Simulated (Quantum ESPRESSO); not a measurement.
# The K absorption edge of Ti: what the core hole does

Ti in the cubic space group Fm3̄m; a = 4.060 Å. The absorbing Ti atom has 12 Ti at 2.87 Å as nearest neighbours. The Ti K edge was computed with LDA in Quantum ESPRESSO's XSpectra, from dipole transitions into the empty bands. The lines are broadened by a Lorentzian of 0.47 eV half width that widens to 1.75 eV at 25 eV.

Both curves are for the same site and scaled to the same mean over the first 20 eV, so a change of the whole doesn't show. Each counts energy from its own Fermi level.

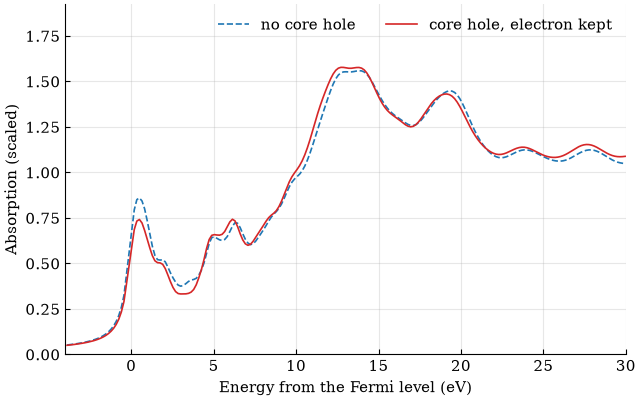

Point by point the curves differ by up to 8 % of the greatest height. In a metal the hole can pull levels below the Fermi level, where they fill and no longer absorb. Quadrupole transitions into the 3d states, which add to the pre-edge, are left out. The cell is small for a core hole: its images are 5.7 Å away. Ti normally takes another structure (P6₃/mmc).

The underlying crystal structure is not the ambient form of Ti, or its cell was measured under non-ambient conditions.

Measured cost of the runs behind these results (LDA, Ti, cutoff 40 Ry), all on 4 MPI ranks of Arm Neoverse V2, shared host:

| program | run | atoms | k-mesh | core hole | wall time |
| --- | --- | --- | --- | --- | --- |
| Quantum ESPRESSO's pw.x | SCF | 1 | 11×11×11 | – | 2.3 s |
| Quantum ESPRESSO's xspectra.x | absorption spectrum | 1 | 10×10×10 | – | 9.3 s |
| Quantum ESPRESSO's pw.x | SCF | 8 | 6×6×6 | XCH | 67 s |
| Quantum ESPRESSO's xspectra.x | absorption spectrum | 8 | 5×5×5 | XCH | 49 s |

Each time is that of one step. Some steps read the files of earlier runs, which need not all be listed here.

[This study's Quantum ESPRESSO runs used version 7.5.]
